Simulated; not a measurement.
## Sr2RhH: geometry relaxation (part 1 of 2)

The run: geometry relaxation of Sr2RhH (Cm, 4 atoms in the cell). Method and program: DFT PBE, scalar-relativistic, plane waves, PAW, no spin polarisation.

The structure derives from a Materials Project entry. It belongs to a series of runs on one base structure; here: 4 of 5 H taken out, relaxed.

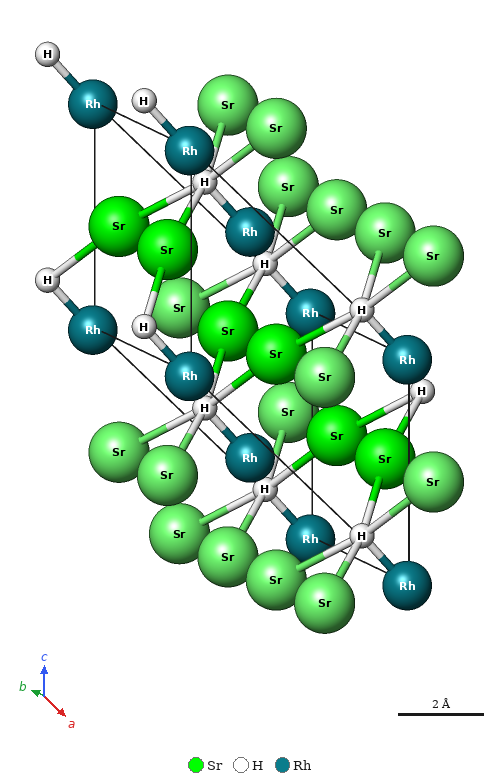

*The input geometry (ball-and-stick view of the cell 2 times as large as that of the calculation, set on its symmetry axes, seen slightly off an axis; neighbours outside the cell are drawn fainter).*

Near neighbours in the crystal (not all of them lie inside the picture): Sr has 2 H at 2.70 to 2.75 Å; H has 1 Rh at 1.69 Å and 4 Sr at 2.70 to 2.75 Å; Rh has 1 H at 1.69 Å.

Results in brief

| quantity | value |
| --- | --- |
| outcome | converged |
| space group (tolerance 0.01 Å) | Cm (8) |
| electrons treated | 38 |
| free energy | −13508.2730 eV |
| Fermi energy | 8.111 eV |
| gap on the k-point mesh | 0.24 eV |
| pressure | 0.02 GPa |
| final volume | 103.04 Å³ |
| largest force (length of the vector) at the end | 0.013 eV/Å |
| final cell | a = 5.283 Å, b = 5.233 Å, c = 5.269 Å, α = 119.90°, β = 120.21°, γ = 89.78° |
| hardware | 2 threads of Intel Xeon (Sapphire Rapids), 16 GiB of memory available, shared host |
| wall time | 27 s (CPU time 53 s) |
| peak memory | 0.54 GiB |

Input
```yaml
crystal:
  lattice:
    - [-2.6784998165, 2.6784998165, 3.8912229779]
    - [2.6784998165, -2.6784998165, 3.8912229779]
    - [2.6784998165, 2.6784998165, -3.8912229779]
  atoms:
    - { symbol: Sr, position: [0.7488269157, 0.2488269157, 0.5] }
    - { symbol: Sr, position: [0.2488269157, 0.7488269157, 0.5] }
    - { symbol: H, position: [0.7722783196, 0.2161580155, 0.0] }
    - { symbol: Rh, position: [0.0083725983, 0.0083725983, 0.0] }
basis:
  ecutwfc: 420
kpoints:
  mp_grid: { grid: [6, 6, 6] }
hamiltonian:
  xc: pbe
scf:
  occupations: { method: gaussian, width: 0.1 }
output:
  forces: true
  stress: true
  eigenvalues: true
relax:
  adjacent_minimum: "off"
  f_tol: 0.0325
  max_steps: 70
  cell: { stress_tol: 0.24 }
```

Command:
```bash
dft run input.yaml --threads 2 --pin off --max-ram 5120MiB --backend cpu --events-out ev --progress --plain --runs-dir out
```

Log
```
Engine: dft, x86_64-unknown-linux-gnu
Pseudopotentials: kind: paw
Pseudopotential: Sr, paw, valence charge 10, recommended cutoff 420 eV (normal), Sr.paw
Pseudopotential: H, paw, valence charge 1, recommended cutoff 420 eV (normal), H.paw
Pseudopotential: Rh, paw, valence charge 17, recommended cutoff 420 eV (normal), Rh.paw
Functional definition: PBE
  parameter kappa = 0.804
  parameter beta = 0.06672455060314922
  exchange = pbe_x(kappa = kappa, mu = beta*pi^2/3)
  correlation = pbe_c(beta = beta)
Crystal: 4 atoms, lattice volume = 111.668 Å³
Basis set: ecut = 420 eV, 2149 PW (Γ), exchange–correlation on 80×80×80 points (8 copies of the dense FFT grid, shifted against one another)
Bands: 23, of which v1, the nominal top of the filled ones, is band 19 counted from 1 (18 counted from 0)
Symmetry: 2 space group operations
Space group: Cm (ITA 8), of the structure as read, at distance tolerance 4.8e-5 Å
k-points: 68 of 216 (time reversal used)
Non-local potential: Sr, projectors of the file, l = 0: 3, l = 1: 2, l = 2: 2
Non-local potential: H, projectors of the file, l = 0: 2, l = 1: 1
Non-local potential: Rh, projectors of the file, l = 0: 3, l = 1: 2, l = 2: 2, l = 3: 1
PAW form: soft (Blöchl's): semilocal exchange-correlation on the pseudo side does not see the compensation charge
PAW one-centre angular grid: Sr, 110 points (default); XC on 64 Gauss nodes
PAW one-centre angular grid: H, 110 points (default); XC on 64 Gauss nodes
PAW one-centre angular grid: Rh, 590 points (default); XC on 64 Gauss nodes
Initial density: superposition of atomic densities (neutral atoms: chi_scale 0, normalization atom), corrected by the library's trained network
Initial wavefunctions: pseudopotential atomic-orbital guess
Functional: x = pbe(κ = 0.804, μ = 0.2195149727645171), c = pbe(β = 0.06672455060314922)
SCF iter   1: F=—  HF=-13508.188891 eV  |F-HF|=—  |Δ(HF+E_count)|=         —  Δρ=5.12e-3  dr2=1.46e-2  ethr=1.77e-3  ⟨swp⟩=7.2  Hψ=8530  notcnv=0
preconditioner: auto → none  [insulator: Δε(μ)=0.138 eV  Ē_g=10.756 eV  σ=0.100 eV  W_gap=0.67  n_scr=14 (ndim 8)  ℏωp=17.9 eV  f_vac=0.005  D(μ)=0.41/eV (n_scr^D=0)  ε∞_Penn≈3.8]
SCF iter   2: F=—  HF=-13508.190994 eV  |F-HF|=—  |Δ(HF+E_count)|=   2.10e-3  Δρ=2.65e-3  dr2=2.53e-3  ethr=3.84e-5  ⟨swp⟩=2.0  Hψ=2625  notcnv=0
SCF iter   3: F=—  HF=-13508.191145 eV  |F-HF|=—  |Δ(HF+E_count)|=   1.52e-4  Δρ=1.16e-3  dr2=4.96e-4  ethr=6.67e-6  ⟨swp⟩=2.0  Hψ=2040  notcnv=0
SCF iter   4: F=—  HF=-13508.191245 eV  |F-HF|=—  |Δ(HF+E_count)|=   9.94e-5  Δρ=1.28e-4  dr2=3.07e-5  ethr=1.31e-6  ⟨swp⟩=2.0  Hψ=2039  notcnv=0
SCF iter   5: F=—  HF=-13508.191249 eV  |F-HF|=—  |Δ(HF+E_count)|=   4.43e-6  Δρ=4.25e-5  dr2=1.93e-6  ethr=8.09e-8  ⟨swp⟩=2.2  Hψ=2415  notcnv=0
SCF iter   6: F=—  HF=-13508.191249 eV  |F-HF|=—  |Δ(HF+E_count)|=   2.78e-7  Δρ=1.55e-5  dr2=2.29e-7  ethr=5.08e-9  ⟨swp⟩=2.6  Hψ=2722  notcnv=0
SCF iter   7: F=-13508.191250 eV  HF=-13508.191250 eV  |F-HF|=1.07e-8  |Δ(HF+E_count)|=   5.28e-8  Δρ=3.54e-6  dr2=2.25e-8  ethr=2.63e-10  ⟨swp⟩=6.8  Hψ=7853  notcnv=0
SCF 1 converged in 7 iterations: F = -13508.191250 eV  dr2 = 2.25e-8
  greatest PAW one-centre occupation: 1.000 electrons in one spin orbital (limit 2), on the Rh atom at site 3 (counted from 0), in its partial waves of l = 0
relax step   1: F+E_penalty+E_count = -13508.19124953 eV  Δ(F+E_penalty+E_count) = +0.000e0 eV  max|allowed force component| = 1.986e-1 eV/Å  Δτ_max = 0.0000 Å  P = -2.268 GPa  Ω = 111.668 Å³  (7 SCF iters, dr2 threshold 1.00e-7 eV, accepted)
Crystal: 4 atoms, lattice volume = 102.777 Å³
Basis set: ecut = 420 eV, 2013 PW (Γ), exchange–correlation on 80×80×80 points (8 copies of the dense FFT grid, shifted against one another)
Initial density: handed on by an earlier stage of this run
Initial wavefunctions: those handed on with the density
iter 1 solved again at ethr=1.06e-3 eV; its pass at ethr=3.10e-3 eV (dr2=4.02e-1 eV) is discarded
SCF iter   1: F=—  HF=-13508.321421 eV  |F-HF|=—  |Δ(HF+E_count)|=         —  Δρ=1.62e-2  dr2=4.07e-1  ethr=1.06e-3  ⟨swp⟩=1.0  Hψ=10235  notcnv=0
preconditioner: auto → none  [insulator: Δε(μ)=0.140 eV  Ē_g=10.798 eV  σ=0.100 eV  W_gap=0.68  n_scr=14 (ndim 8)  ℏωp=18.7 eV  f_vac=0.000  D(μ)=0.45/eV (n_scr^D=0)  ε∞_Penn≈4.0]
SCF iter   2: F=—  HF=-13508.270132 eV  |F-HF|=—  |Δ(HF+E_count)|=   5.13e-2  Δρ=3.58e-3  dr2=8.13e-3  ethr=1.06e-3  ⟨swp⟩=2.0  Hψ=2216  notcnv=0
SCF iter   3: F=—  HF=-13508.268602 eV  |F-HF|=—  |Δ(HF+E_count)|=   1.53e-3  Δρ=1.56e-3  dr2=1.29e-3  ethr=2.14e-5  ⟨swp⟩=2.0  Hψ=3032  notcnv=0
SCF iter   4: F=—  HF=-13508.268553 eV  |F-HF|=—  |Δ(HF+E_count)|=   4.95e-5  Δρ=6.59e-4  dr2=2.15e-4  ethr=3.40e-6  ⟨swp⟩=2.0  Hψ=2644  notcnv=0
SCF iter   5: F=—  HF=-13508.268565 eV  |F-HF|=—  |Δ(HF+E_count)|=   1.21e-5  Δρ=1.59e-4  dr2=1.57e-5  ethr=5.67e-7  ⟨swp⟩=2.0  Hψ=1978  notcnv=0
SCF iter   6: F=—  HF=-13508.268568 eV  |F-HF|=—  |Δ(HF+E_count)|=   3.33e-6  Δρ=3.25e-5  dr2=1.67e-6  ethr=4.13e-8  ⟨swp⟩=2.0  Hψ=2039  notcnv=0
SCF iter   7: F=-13508.268568 eV  HF=-13508.268568 eV  |F-HF|=1.76e-8  |Δ(HF+E_count)|=   1.58e-7  Δρ=1.16e-5  dr2=9.03e-8  ethr=1.05e-9  ⟨swp⟩=7.0  Hψ=7822  notcnv=0
SCF 2 converged in 7 iterations: F = -13508.268568 eV  dr2 = 9.03e-8
relax step   2: F+E_penalty+E_count = -13508.26856796 eV  Δ(F+E_penalty+E_count) = -7.732e-2 eV  max|allowed force component| = 9.523e-2 eV/Å  Δτ_max = 0.0592 Å  P = +0.204 GPa  Ω = 102.777 Å³  energy of the carried Pulay correction = +1.647e-3 eV  (7 SCF iters, dr2 threshold 4.00e-7 eV, accepted)
Crystal: 4 atoms, lattice volume = 102.731 Å³
Basis set: ecut = 420 eV, 2033 PW (Γ), exchange–correlation on 80×80×80 points (8 copies of the dense FFT grid, shifted against one another)
iter 1 solved again at ethr=2.58e-5 eV; its pass at ethr=3.10e-3 eV (dr2=9.80e-3 eV) is discarded
SCF iter   1: F=—  HF=-13508.272285 eV  |F-HF|=—  |Δ(HF+E_count)|=         —  Δρ=2.89e-3  dr2=1.01e-2  ethr=2.58e-5  ⟨swp⟩=2.1  Hψ=10706  notcnv=0
preconditioner: auto → none  [insulator: Δε(μ)=0.230 eV  Ē_g=10.827 eV  σ=0.100 eV  W_gap=0.89  n_scr=14 (ndim 8)  ℏωp=18.7 eV  f_vac=0.000  D(μ)=0.26/eV (n_scr^D=0)  ε∞_Penn≈4.0]
SCF iter   2: F=—  HF=-13508.269652 eV  |F-HF|=—  |Δ(HF+E_count)|=   2.63e-3  Δρ=1.28e-3  dr2=1.12e-3  ethr=2.58e-5  ⟨swp⟩=2.0  Hψ=2448  notcnv=0
SCF iter   3: F=—  HF=-13508.269586 eV  |F-HF|=—  |Δ(HF+E_count)|=   6.58e-5  Δρ=6.60e-4  dr2=1.87e-4  ethr=2.95e-6  ⟨swp⟩=2.7  Hψ=2556  notcnv=0
SCF iter   4: F=—  HF=-13508.269634 eV  |F-HF|=—  |Δ(HF+E_count)|=   4.80e-5  Δρ=2.54e-4  dr2=4.91e-5  ethr=4.92e-7  ⟨swp⟩=2.0  Hψ=2038  notcnv=0
SCF iter   5: F=—  HF=-13508.269639 eV  |F-HF|=—  |Δ(HF+E_count)|=   4.78e-6  Δρ=4.45e-5  dr2=1.57e-6  ethr=1.29e-7  ⟨swp⟩=2.0  Hψ=1973  notcnv=0
SCF iter   6: F=-13508.269640 eV  HF=-13508.269640 eV  |F-HF|=8.26e-8  |Δ(HF+E_count)|=   9.75e-7  Δρ=8.45e-6  dr2=1.28e-7  ethr=1.05e-9  ⟨swp⟩=7.6  Hψ=8362  notcnv=0
SCF 3 converged in 6 iterations: F = -13508.269640 eV  dr2 = 1.28e-7
relax step   3: F+E_penalty+E_count = -13508.26963980 eV  Δ(F+E_penalty+E_count) = -1.072e-3 eV  max|allowed force component| = 1.178e-1 eV/Å  Δτ_max = 0.0617 Å  P = +0.182 GPa  Ω = 102.731 Å³  energy of the carried Pulay correction = +1.656e-3 eV  (6 SCF iters, dr2 threshold 4.00e-7 eV, accepted)
Crystal: 4 atoms, lattice volume = 103.039 Å³
iter 1 solved again at ethr=7.66e-6 eV; its pass at ethr=3.10e-3 eV (dr2=2.91e-3 eV) is discarded
SCF iter   1: F=—  HF=-13508.275329 eV  |F-HF|=—  |Δ(HF+E_count)|=         —  Δρ=1.60e-3  dr2=3.28e-3  ethr=7.66e-6  ⟨swp⟩=3.0  Hψ=9619  notcnv=0
preconditioner: auto → none  [insulator: Δε(μ)=0.242 eV  Ē_g=10.824 eV  σ=0.100 eV  W_gap=0.91  n_scr=14 (ndim 8)  ℏωp=18.7 eV  f_vac=0.000  D(μ)=0.25/eV (n_scr^D=0)  ε∞_Penn≈4.0]
SCF iter   2: F=—  HF=-13508.274426 eV  |F-HF|=—  |Δ(HF+E_count)|=   9.02e-4  Δρ=6.28e-4  dr2=1.33e-4  ethr=7.66e-6  ⟨swp⟩=2.0  Hψ=2448  notcnv=0
SCF iter   3: F=—  HF=-13508.274429 eV  |F-HF|=—  |Δ(HF+E_count)|=   2.83e-6  Δρ=2.93e-4  dr2=2.57e-5  ethr=3.50e-7  ⟨swp⟩=2.6  Hψ=2513  notcnv=0
SCF iter   4: F=—  HF=-13508.274441 eV  |F-HF|=—  |Δ(HF+E_count)|=   1.15e-5  Δρ=1.28e-4  dr2=1.13e-5  ethr=6.76e-8  ⟨swp⟩=2.0  Hψ=1985  notcnv=0
SCF iter   5: F=—  HF=-13508.274440 eV  |F-HF|=—  |Δ(HF+E_count)|=   1.20e-7  Δρ=3.15e-5  dr2=4.54e-7  ethr=2.99e-8  ⟨swp⟩=2.0  Hψ=1964  notcnv=0
SCF iter   6: F=-13508.274441 eV  HF=-13508.274441 eV  |F-HF|=1.13e-8  |Δ(HF+E_count)|=   1.89e-7  Δρ=5.67e-6  dr2=2.03e-8  ethr=1.05e-9  ⟨swp⟩=7.0  Hψ=7516  notcnv=0
SCF 4 converged in 6 iterations: F = -13508.274441 eV  dr2 = 2.03e-8
relax step   4: F+E_penalty+E_count = -13508.27444061 eV  Δ(F+E_penalty+E_count) = -4.801e-3 eV  max|allowed force component| = 1.069e-2 eV/Å  Δτ_max = 0.0290 Å  P = +0.027 GPa  Ω = 103.039 Å³  energy of the carried Pulay correction = +1.597e-3 eV  (6 SCF iters, dr2 threshold 4.00e-7 eV, accepted)
Basis set: ecut = 420 eV, 2033 PW (Γ), exchange–correlation on 72×72×72 points (8 copies of the dense FFT grid, shifted against one another)
Initial wavefunctions: pseudopotential atomic-orbital guess (no wavefunctions were taken with the density)
iter 1 solved again at ethr=1.61e-6 eV; its pass at ethr=3.10e-3 eV (dr2=6.11e-4 eV) is discarded
SCF iter   1: F=—  HF=-13508.272970 eV  |F-HF|=—  |Δ(HF+E_count)|=         —  Δρ=1.22e-4  dr2=2.29e-6  ethr=1.61e-6  ⟨swp⟩=3.1  Hψ=12612  notcnv=0
eigensolver tolerance schedule: the retry pair's looser diagonalisation over-reported the residual by 265.46 of it (diagonalisation noise at 0.16 of the residual, at the tolerance the schedule requests for it); recorded, not acted on — ethr = c·dr2/N_el stays at c = 1.0e-1
preconditioner: auto → none  [insulator: Δε(μ)=0.237 eV  Ē_g=10.822 eV  σ=0.100 eV  W_gap=0.90  n_scr=14 (ndim 8)  ℏωp=18.7 eV  f_vac=0.000  D(μ)=0.26/eV (n_scr^D=0)  ε∞_Penn≈4.0]
SCF iter   2: F=—  HF=-13508.272967 eV  |F-HF|=—  |Δ(HF+E_count)|=   3.57e-6  Δρ=5.69e-5  dr2=4.49e-7  ethr=6.04e-9  ⟨swp⟩=2.1  Hψ=2868  notcnv=0
SCF iter   3: F=—  HF=-13508.272968 eV  |F-HF|=—  |Δ(HF+E_count)|=   1.47e-6  Δρ=1.43e-5  dr2=6.47e-8  ethr=1.18e-9  ⟨swp⟩=2.0  Hψ=2853  notcnv=0
SCF iter   4: F=—  HF=-13508.272968 eV  |F-HF|=—  |Δ(HF+E_count)|=   1.06e-7  Δρ=2.53e-6  dr2=2.96e-9  ethr=1.70e-10  ⟨swp⟩=2.0  Hψ=2350  notcnv=0
iter 5 did not close the SCF: its close was put off for the readings that it lacked (scf_convergence_deferred on its scf_iter line)
SCF iter   5: F=-13508.272968 eV  HF=-13508.272968 eV  |F-HF|=8.19e-11  |Δ(HF+E_count)|=   3.52e-9  Δρ=9.19e-7  dr2=5.98e-10  ethr=7.80e-12  ⟨swp⟩=2.2  Hψ=2288  notcnv=0
SCF iter   6: F=-13508.272968 eV  HF=-13508.272968 eV  |F-HF|=1.82e-11  |Δ(HF+E_count)|=  3.15e-10  Δρ=3.62e-7  dr2=8.89e-11  ethr=1.57e-12  ⟨swp⟩=3.5  Hψ=6231  notcnv=0
SCF 5 converged in 6 iterations: F = -13508.272968 eV  dr2 = 8.89e-11
relax step   5: F+E_penalty+E_count = -13508.27296838 eV  Δ(F+E_penalty+E_count) = +1.472e-3 eV  max|allowed force component| = 1.073e-2 eV/Å  Δτ_max = 0.0000 Å  P = +0.023 GPa  Ω = 103.039 Å³  stress off target by 4.32e-2 GPa  SCF on the basis re-selected at this cell (its energy is not comparable with the rows above)  (6 SCF iters)
```
